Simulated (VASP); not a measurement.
# How the atoms of SnS vibrate

Herzenbergite (SnS) in the orthorhombic space group Pnma, with a = 11.508 Å, b = 4.028 Å and c = 4.437 Å. Drawn are three of the zone-centre modes. The arrows give direction and relative size of each atom's displacement. Modes computed with PBE in VASP (2 × 6 × 6 k-points), at the computed lattice constants.

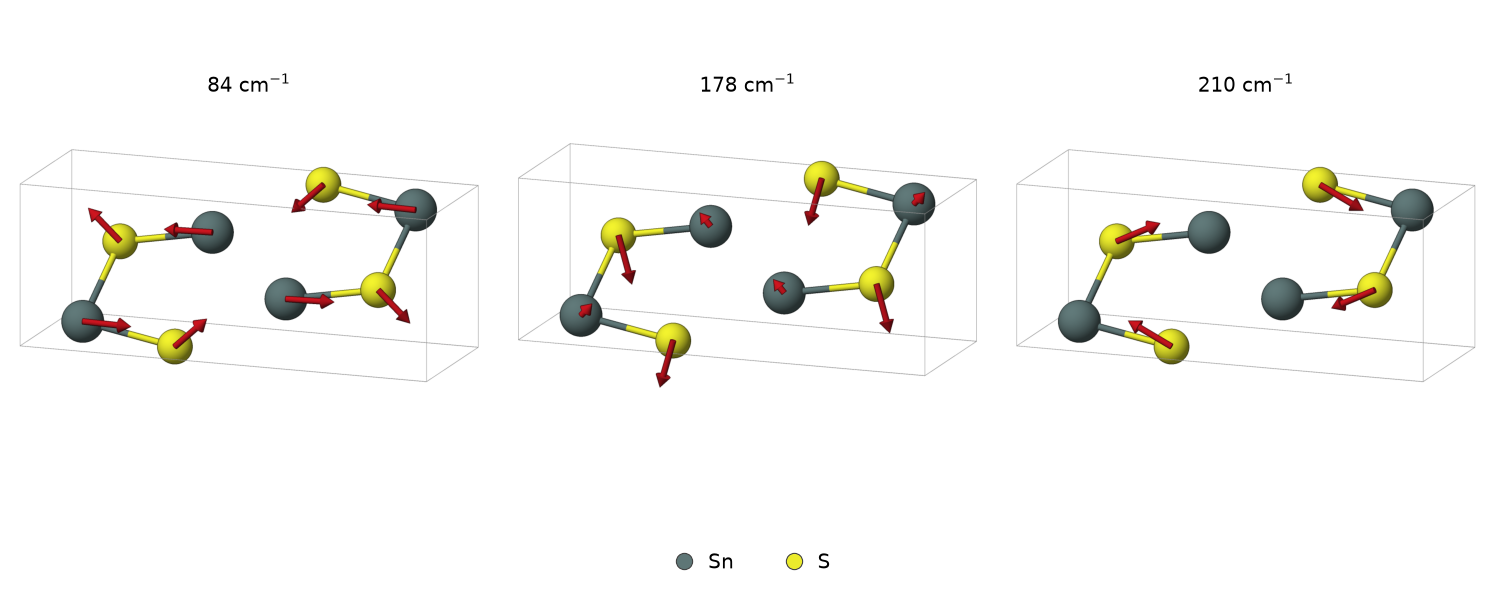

The mode at 84 cm⁻¹: Sn has 82 % of the kinetic energy. The mode at 178 cm⁻¹: S has 69 % of the kinetic energy. The mode at 210 cm⁻¹: S has 95 % of the kinetic energy.

Its layers are held together partly by dispersion forces, which PBE leaves out, so spacings and soft modes between them are uncertain.

Cost of the run (VASP, finite displacements, PBE, SnS, 8 atoms, k-mesh 2×6×6, cutoff 450 eV): 4.8 min of wall time on 8 MPI ranks of Intel Xeon 6975P-C (Granite Rapids), shared host.
